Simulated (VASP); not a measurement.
# Cu₂O: density of states

Cu₂O, cubic, space group Pn3̄m (No. 224), a = 4.260 Å. Calculated in VASP with the r²SCAN functional (a plane-wave cutoff of 520 eV and 11 × 11 × 11 k-points). The cell was relaxed with r²SCAN. Zero is the top of the valence band.

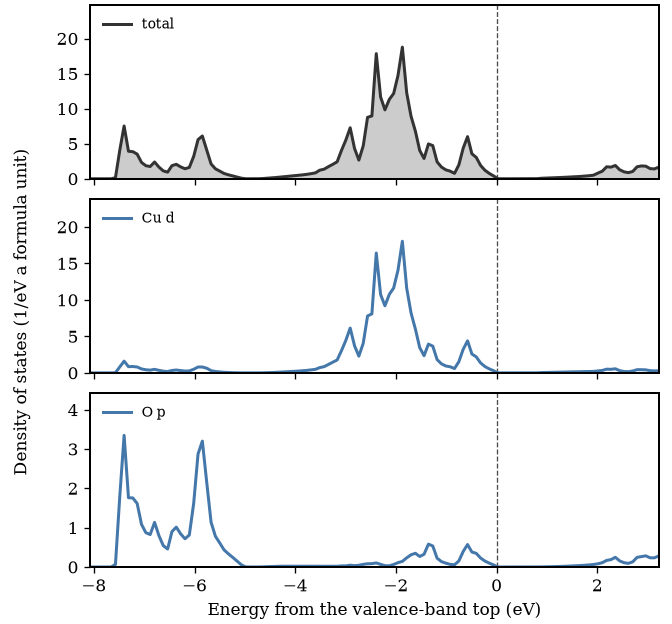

On the mesh of the run the filled and the empty states are 0.77 eV apart. The filled states reach without a break from zero down to about −4.5 eV and hold 20 electrons a formula unit; taken together they are mostly Cu d (about 85 %). The next group, from −7.6 to −5.1 eV, holds 6 electrons: mainly O p (about 50 %). The run's other 2 electrons a formula unit lie deeper. In the first eV above the gap the states are mainly Cu d (about 50 %). r²SCAN as a rule gives too small a gap, so the measured one is probably larger. The curves by orbital and the shares of the total count only what lies inside spheres round the atoms; the rest lies between them.

Run time: 5 min on 2 MPI ranks of AMD EPYC 7R43 (Zen 3), shared host (VASP, SCF and DOS, r2SCAN, Cu2O, 6 atoms, k-mesh 11×11×11, cutoff 520 eV).
